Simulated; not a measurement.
**YPt3(100) (Pm-3m bulk, 6 atomic planes (those closer than 0.6 Å count as one), 10 Å, YPt-terminated): images, spectra and barriers**

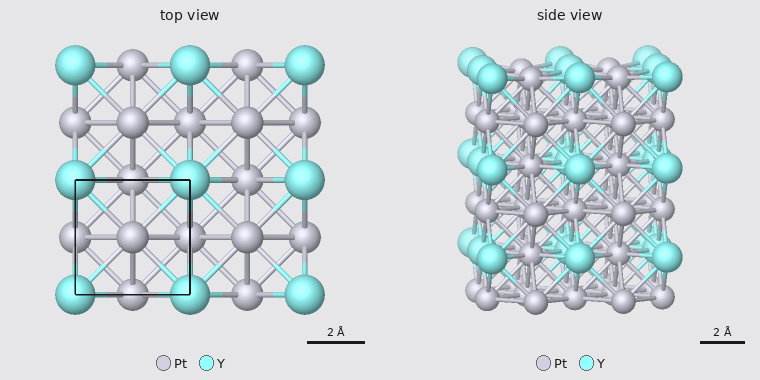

The relaxed structure from above and from the side.

Method: DFT PBE, scalar-relativistic, plane waves, PAW. Cutoff 420 eV, 15 × 15 k-points, Gaussian smearing 0.1 eV, dipole correction. The slab is a cut without reconstruction beyond its cell, at the source's lattice constants, with its lower half held fixed and the rest relaxed. No spin polarisation. Spin–orbit coupling is left out; with Pt it can shift levels and gaps. The run couldn't confirm all of its levels under its output density. The run warns that the functional's potential is rough in the thin density of the vacuum, where the tip is; weak contrasts and barriers may feel it.

Model: Tersoff–Hamann, s-wave tip, no tip–sample forces. Bias windows are sharp sums over the levels of the k mesh.

```
CELL_PARAMETERS angstrom
4.07610 0.00000 0.00000
0.00000 4.07610 0.00000
0.00000 0.00000 30.19025
ATOMIC_POSITIONS crystal
Pt 0.00000 0.50000 0.33123
Pt 0.50000 0.00000 0.33123
Y 0.00000 0.00000 0.39874
Pt 0.50000 0.50000 0.39874
Pt 0.00000 0.50000 0.46625
Pt 0.50000 0.00000 0.46625
Y 0.00000 0.00000 0.53559
Pt 0.50000 0.50000 0.53525
Pt 0.00000 0.50000 0.60441
Pt 0.50000 0.00000 0.60441
Y 0.00000 0.00000 0.67626
Pt 0.50000 0.50000 0.66913
```

Part 1: One image

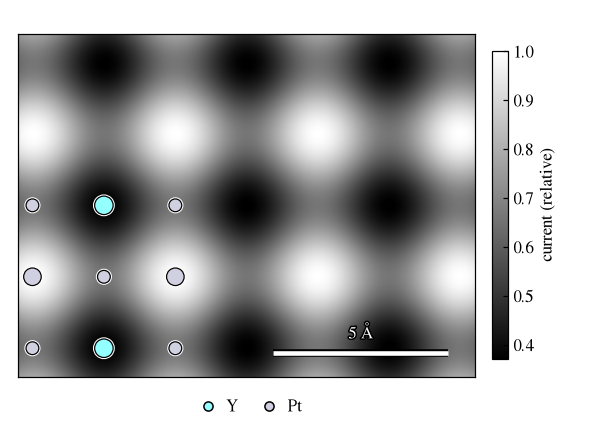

Constant-height image 4.5 Å above the topmost atom of this surface, sample bias +0.25 V. The atoms seen from above are drawn over one corner (deeper ones smaller).

Which atoms or sites appear bright, which dark, and how strong is the contrast?

Answer. The brightest spots lie over the top Pt atoms; the darkest points are over the top Y atoms. The brightest point carries 2.7 times the current of the darkest.

Part 2: Approach curves

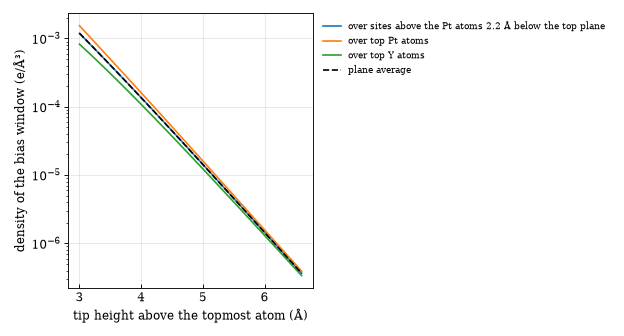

Approach curves over this surface at a sample bias of −2.00 V.

How fast does the current decay, and what apparent barrier height does that imply?

Answer. Near 4 Å the plane average falls as exp(−2.22 z/Å), a factor of 9.2 per ångström, which gives an apparent barrier of 4.7 eV (0.952 eV Å² times the slope squared). The vacuum level lies 3.90 eV above zero bias. The apparent barrier is above 3.90 eV. At 4 Å the 0.25 eV of states nearest the highest filled state carry 37 % of the density.

Part 3: States by depth

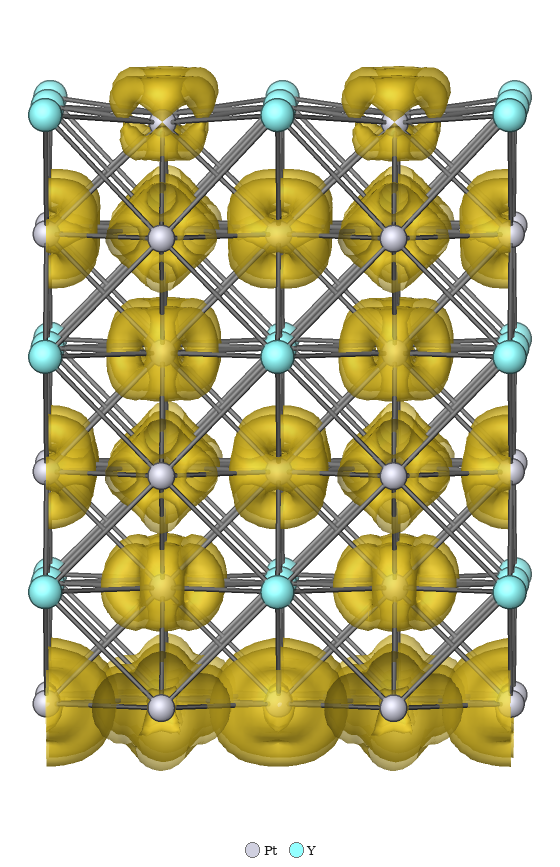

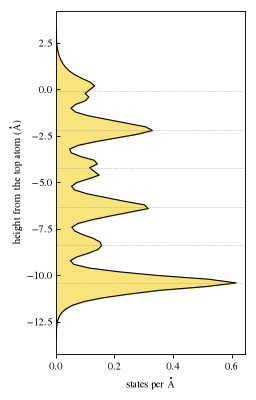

Density of all states between −0.50 and −0.25 eV (zero: the Fermi level) of this surface: yellow isosurface at 1.6 × 10⁻² e/Å³, seen from the side, and the full density summed over planes, the part near the nuclei included (dotted lines mark the atomic planes).

The first picture shows the smooth PAW orbitals' density alone, which lacks about 25 % of these states' charge, near the nuclei; the shares below count all of it.

How is this energy window spread over the atomic planes?

Answer. The window holds 2.1 states per cell. Shares by plane (space cut midway between planes), top to bottom: YPt 11 %, Pt (2 atoms) 18 %, YPt 10 %, Pt (2 atoms) 18 %, YPt 10 %, Pt (2 atoms) 32 %; the outer planes' shares include the vacuum, and density in a gap between layers is shared out between the planes on either side.

Of two timed runs behind this (inputs of 12 atoms), the shorter needed 69 s of wall time and the longer 85 s, on 2 threads of Intel Xeon 6975P-C (Granite Rapids). Among them: PBE relaxation, 69 s. Launch command: `dft run input.yaml --threads 2 --pin off --max-ram 4423MiB --backend cpu --events-out ev --progress --plain --runs-dir out`. The hosts were shared, so the times are rough. The program was a development build.
